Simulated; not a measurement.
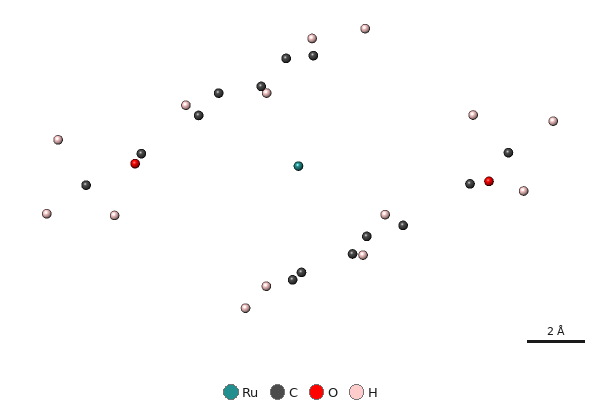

Figure 1. The structure (stick view, seen on its broad side).

# C₁₄H₁₄O₂Ru (charge +1): single-point calculation

The run: single-point calculation of C₁₄H₁₄O₂Ru (Ru(C5H4COMe)2), charge +1, multiplicity 2. Method and program: UKS PBE-QIDH/def2-mTZVPP.

Some settings of this run were made unusual or wrong on purpose. The geometry comes from this level: PBE-D4/def2-SVP.

Input:
```yaml
crystal:
  periodic: [false, false, false]
  atoms:
    - {symbol: Ru, position_ang: [0.073531, -0.004463, 0.046401]}
    - {symbol: C, position_ang: [-1.101880, -1.972599, 3.483954]}
    - {symbol: C, position_ang: [-2.438199, -4.213635, 3.444851]}
    - {symbol: C, position_ang: [-1.026719, -6.729898, 3.289549]}
    - {symbol: O, position_ang: [-4.795285, -4.198085, 3.494367]}
    - {symbol: C, position_ang: [-2.244167, 0.677557, 3.407165]}
    - {symbol: C, position_ang: [-0.197015, 2.507719, 3.233153]}
    - {symbol: C, position_ang: [2.152963, 1.225682, 3.374746]}
    - {symbol: C, position_ang: [1.667933, -1.409498, 3.533221]}
    - {symbol: H, position_ang: [-2.275015, -8.254885, 3.224556]}
    - {symbol: H, position_ang: [0.380550, -6.634103, 1.705515]}
    - {symbol: H, position_ang: [0.213564, -6.976747, 5.051970]}
    - {symbol: H, position_ang: [-4.350972, 1.073858, 3.330773]}
    - {symbol: H, position_ang: [-0.445232, 4.639097, 3.186846]}
    - {symbol: H, position_ang: [4.043737, 2.075324, 3.338459]}
    - {symbol: H, position_ang: [3.035946, -2.867517, 3.586237]}
    - {symbol: C, position_ang: [-0.128200, 2.182133, -3.598707]}
    - {symbol: C, position_ang: [-0.222785, 5.018748, -3.474618]}
    - {symbol: C, position_ang: [2.141775, 6.380607, -3.433020]}
    - {symbol: O, position_ang: [-2.328476, 6.001050, -3.506123]}
    - {symbol: C, position_ang: [-2.380882, 0.473759, -3.360706]}
    - {symbol: C, position_ang: [-1.379863, -2.012931, -3.217541]}
    - {symbol: C, position_ang: [1.345043, -2.056692, -3.430705]}
    - {symbol: C, position_ang: [2.055954, 0.497007, -3.535271]}
    - {symbol: H, position_ang: [1.768630, 8.398184, -3.200507]}
    - {symbol: H, position_ang: [3.382148, 5.768247, -1.780326]}
    - {symbol: H, position_ang: [3.251784, 5.968648, -5.000556]}
    - {symbol: H, position_ang: [-4.328745, 1.102268, -3.373067]}
    - {symbol: H, position_ang: [-2.469303, -3.800296, -3.155102]}
    - {symbol: H, position_ang: [2.688752, -3.615118, -3.385675]}
    - {symbol: H, position_ang: [4.134916, 1.114949, -3.401191]}
basis:
  gaussian: {orbitals: def2-mTZVPP, fitting: {mean_field: def2-universal-jkfit}}
total_charge: 1
magnetization: {spin_polarized: true, initial_magnetization: 1}
hamiltonian: {xc: {name: PBE-QIDH}}
scf: {lower_state_search: off}
```

Hardware: 2 CPU threads, shared host.

Run as:
```bash
dft run in.yaml --threads 2 --pin off --events-out ev --progress --plain --max-ram 22528MiB --backend cuda --devices 0, --max-vram 18GiB
```

Log:
```
Functional definition: PBE-QIDH
  name "PBE-QIDH"
  cite "Brémond, Sancho-García, Pérez-Jiménez & Adamo, J. Chem. Phys. 141, 031101 (2014) doi:10.1063/1.4890314"
  cite "Perdew, Burke & Ernzerhof, Phys. Rev. Lett. 77, 3865 (1996) doi:10.1103/PhysRevLett.77.3865"
  parameter a = 3^(-1/3)
  parameter c = 1/3
  exchange = (1 - a)*pbe_x + a*exact_x
  correlation = (1 - c)*pbe_c + c*(mp2_os + mp2_ss)
these checks for a lower state are left out or cut short: stability, starts, cluster_reference, orbital_swaps, neighbouring_geometries, increment
1711 factors; integrals over basis functions are off by at most 1.1e0 eV
mean field evaluation 1: about -21064.2378 eV, gradient 1.3e2 eV
mean field evaluation 2: about -21064.2426 eV, gradient 1.3e2 eV
mean field evaluation 4: about -20273.8393 eV, gradient 2.2e2 eV
mean field evaluation 8: about -21179.6998 eV, gradient 2.2e1 eV
mean field evaluation 16: about -21226.0977 eV, gradient 5.3e0 eV
mean field evaluation 32: about -21227.9612 eV, gradient 2.7e-2 eV
mean field -21227.98247887 eV, -780.1139672552 hartree, gradient 3.3e-6 eV, S^2 20.945619; 0 other end points of the search recorded, 0 dependent functions left out
16 core orbitals not correlated: weight in the atoms' cores, before any rotation towards them, 1.000 or more for the frozen orbitals, at most 0.000 for the correlated occupied ones
reference -21227.98251358 eV, -780.1139685308 hartree; 49, 48 occupied and 352, 353 virtual orbitals, 1711 factors
second order -41.92533204 eV of doubles, -0.00000000 eV of singles
Total energy: -21241.95762426 eV, -780.6275443757 hartree
Checks for a lower state left out: stability, starts, cluster_reference, orbital_swaps, neighbouring_geometries, increment
```

What the run reported:

| quantity | value |
| --- | --- |
| outcome | converged |
| total energy | −21241.9576 eV |
| mean-field energy | −21227.9825 eV |
| ⟨S²⟩ | 20.946 |
| wall time | 44 s (CPU time 42 s) |
| peak memory | 1.5 GiB |

Diagnosis:

The input was spoiled on purpose: the coordinates are scaled as if typed in the wrong unit. The program still converged, but the numbers can't be taken as results for the intended system. ⟨S²⟩ is 20.95 against 0.75 for a pure state: the solution is spin-contaminated.

Hardware: one NVIDIA H100 GPU, with 2 threads of AMD EPYC 7R13. The machine and GPU were shared with other jobs. The program was a development build.
